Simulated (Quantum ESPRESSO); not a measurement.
# SrCo₂P₂: moments and energy under compression and expansion

SrCo₂P₂, tetragonal, space group I4/mmm (No. 139), with a = 3.794 Å and c = 11.610 Å. Two magnetic states were followed over a range of volumes, calculated in Quantum ESPRESSO with the PBE functional (a plane-wave cutoff of 544 eV and 10 × 10 × 10 k-points); the cell was scaled and nothing relaxed.

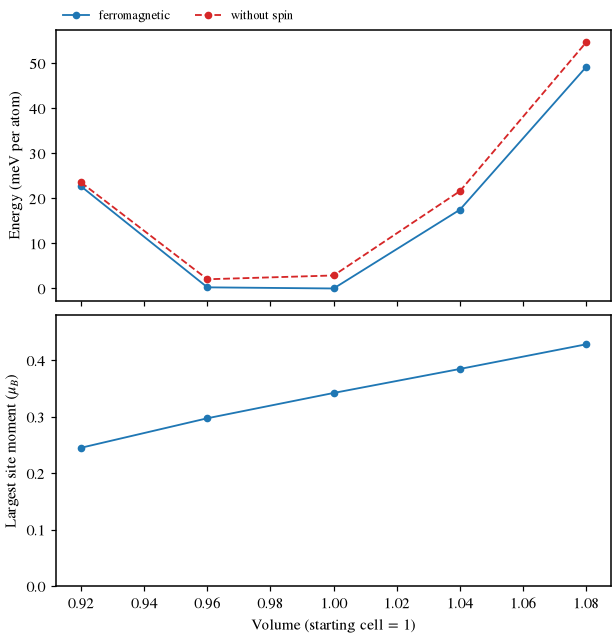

Of the states tried, the ferromagnetic one is lowest at every volume. In the ferromagnetic state the largest moment grows from 0.25 to 0.43 μB as the cell expands from 0.92 to 1.08. Whether the real crystal orders in this way isn't compared here.

Wall times in the study that this comes from, which may hold more runs than are used here (Quantum ESPRESSO's pw.x, SCF, SrCo2P2, 5 atoms, k-mesh 10×10×10, cutoff 544.2 eV), all on 4 MPI ranks of Intel Xeon Platinum 8375C at 2.90GHz (Ice Lake), shared host:

| level | runs | wall time |
| --- | --- | --- |
| PBE, spin-polarised | 10 | 4.8 to 6.6 min each |
| PBE | 5 | 1.8 to 3.3 min each |

[This study's Quantum ESPRESSO runs used version 7.5.]
